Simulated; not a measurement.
# Counting the atoms in a cell of TaCu₃Te₄

TaCu₃Te₄, cubic, space group P4̄3m (No. 215), with a = 5.783 Å. Cell and atoms were relaxed with LDA.

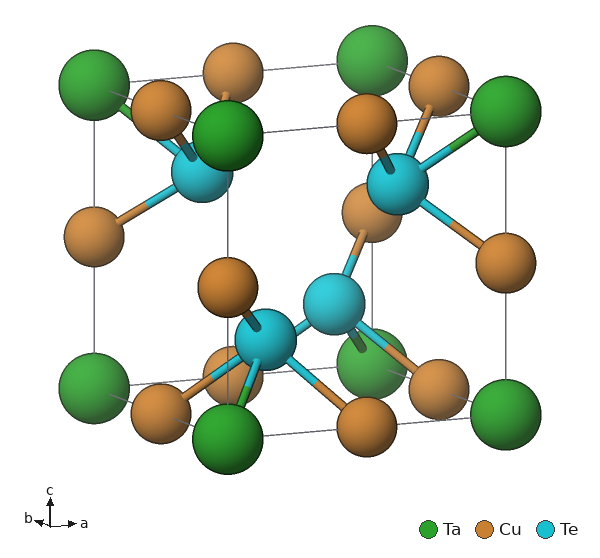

The picture shows more atoms than one cell owns: a corner is shared by eight cells, an edge by four and a face by two. That gives:

| element | place | drawn | share of each | atoms |
| --- | --- | --- | --- | --- |
| Ta | at a corner | 8 | 1/8 | 1 |
| Cu | on an edge | 12 | 1/4 | 3 |
| Te | inside | 4 | 1 | 4 |

So the cell holds 1 Ta, 3 Cu and 4 Te, which is one formula unit of TaCu₃Te₄.

Its volume is 193.42 Å³ and the atoms in it weigh 881.99 u, so the density is 881.99 × 1.6605 / 193.42 = 7.57 g/cm³.

Whether TaCu₃Te₄ takes this structure at room conditions isn't tested here.

Cost of the run (cell relaxation, LDA, TaCu3Te4, 8 atoms, k-mesh 5×5×5, cutoff 420 eV): 56 s of wall time on 1 thread of Intel Xeon Platinum 8488C (Sapphire Rapids), shared host.
